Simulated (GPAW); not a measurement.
# The band structure of NaI

NaI (space group Fm3̄m, No. 225), a = 6.473 Å. The plot shows bands taken from an LDA calculation by GPAW (a plane-wave cutoff of 450 eV). Dots are the computed points. Zero is the top of the valence band.

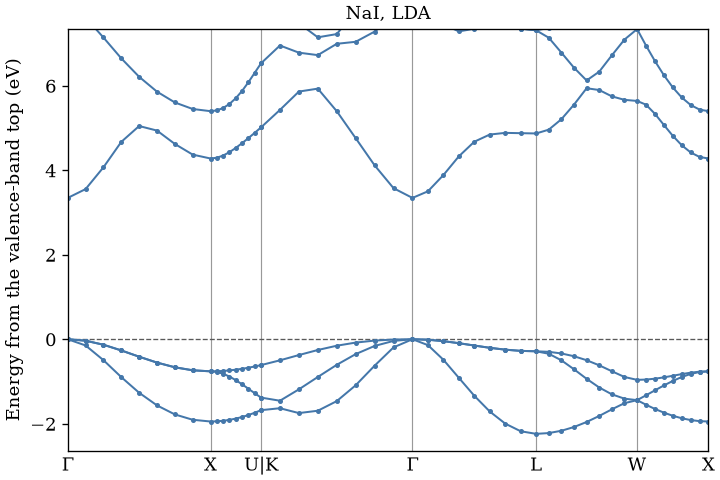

Both band edges lie at Γ on this path. The gap is 3.34 eV and direct on this path, to within 0.01 eV. The top valence bands (3 of them) reach down to −2.2 eV. LDA as a rule gives too small a gap, so the measured one is probably larger. Spin–orbit coupling is left out; with I in the crystal it would split and shift some of these bands, gaps included.

Wall times in the study that this comes from, which may hold more runs than are used here (GPAW, LDA, NaI, 2 atoms, cutoff 450 eV), all on 4 MPI ranks of Arm Neoverse V2, shared host:

| run | k-mesh | wall time |
| --- | --- | --- |
| SCF | 6×6×6 | 3.5 s |
| bands | – | 5.4 s |

Each time is that of one step. Some steps read the files of earlier runs, which need not all be listed here.
